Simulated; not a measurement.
Consider CaMn2Ge2, space group I4/mmm.

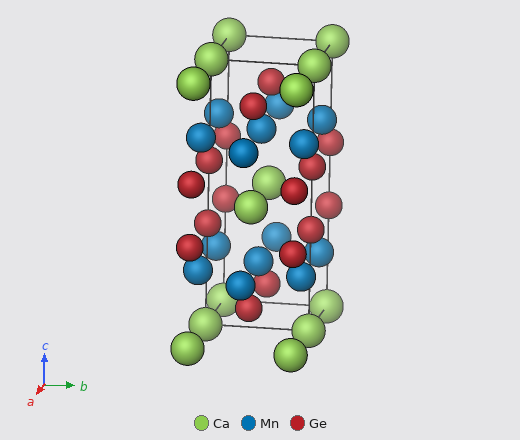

The structure (calcium green, manganese blue, germanium red). 2×1×1 conventional cells are drawn. Some periodic images of atoms are drawn too.

It takes space group I4/mmm (No. 139, tetragonal). Conventional cell: a = 4.170 Å, b = 4.170 Å, c = 10.880 Å, α = 90.00°, β = 90.00°, γ = 90.00°. Nearest to Ca lie 8 Ge at 3.22 Å and 8 Mn at 3.43 Å. Mn has 4 Ge at 2.53 Å and 4 Mn at 2.95 Å and 4 Ca at 3.43 Å nearest. Nearest to Ge lie 4 Mn at 2.53 Å and 1 Ge at 2.59 Å and 4 Ca at 3.22 Å. Farther neighbours are not listed.

```xyz
5
Lattice="-2.0850 2.0850 5.4400 2.0850 -2.0850 5.4400 2.0850 2.0850 -5.4400" Properties=species:S:1:pos:R:3 pbc="T T T"
Ca    0.0000    0.0000    0.0000
Mn    0.0000    2.0850    2.7200
Mn    2.0850    0.0000    2.7200
Ge    0.0000    0.0000    4.1453
Ge    0.0000    0.0000    6.7347
```

Computed with an electronic-structure code: LDA; plane-wave spin-polarised DFT, collinear, default PAW files, self-consistent single point. Settings: cutoff 420 eV, 12×12×12 k-mesh, Fermi-Dirac occupations, smearing width 0.15 eV, search for lower states off, initial order antiferro +-, supercell matrix ([1, 0, 0], [0, 1, 0], [0, 0, 1]), start orbitals atoms, PAW set soft 2, starting moments 0 3.5 -3.5 0 0 μB. Functional: LDA. The cell is a database entry; whether it is the phase that this substance takes at low temperature was not checked, so the results belong to this structure alone. The program's own search for lower states was off in the run that this rests on.

**Question.** Give the site moment at this level of theory.

Opposed moments of equal size cancel, so the cell has no net moment. Symmetry leaves 3 kinds of site among the 5 atoms, and equivalent atoms carry values of equal size. Of the site moment by atom, the largest in size is 2.87 μB, on Mn2.

Site moment by atom:

| atom | site moment (μB) |
| --- | --- |
| Ca1 | 0.00 |
| Mn2 | 2.87 |
| Mn3 | -2.87 |
| Ge4 | 0.00 |
| Ge5 | 0.00 |

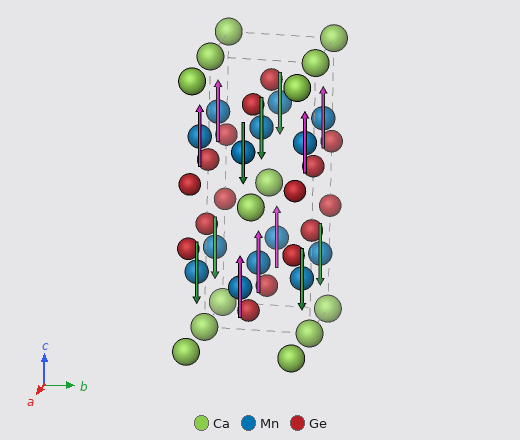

Site moment as arrows, the longest 2.87 μB. Up and down stand for the sign. Arrows give size and sign along the axis of quantisation, drawn up and down the page. The two directions have two colours. 2×1×1 conventional cells are drawn.

The run (SCF, LDA, spin-polarised, CaMn2Ge2, 5 atoms, k-mesh 12×12×12, cutoff 420 eV) took 56 s on 4 threads of Arm Neoverse V1, shared host.

[Logs and program files are shortened in this print: banners, set-up blocks, solver, clock and traceback lines can be left out without a mark of their own.]

[Logs are printed without paths, hosts, clocks, repeated set-up lines and the standing remarks that a program may print on its own settings, such as how far it seeks lower states.]

[Hosts, paths, dates, database ids (printed as entryN), source tags and the programs' standing remarks are cut or masked in the printed files.]

[Where a cell is said to come from a database of computed structures, the database is the Materials Project.]
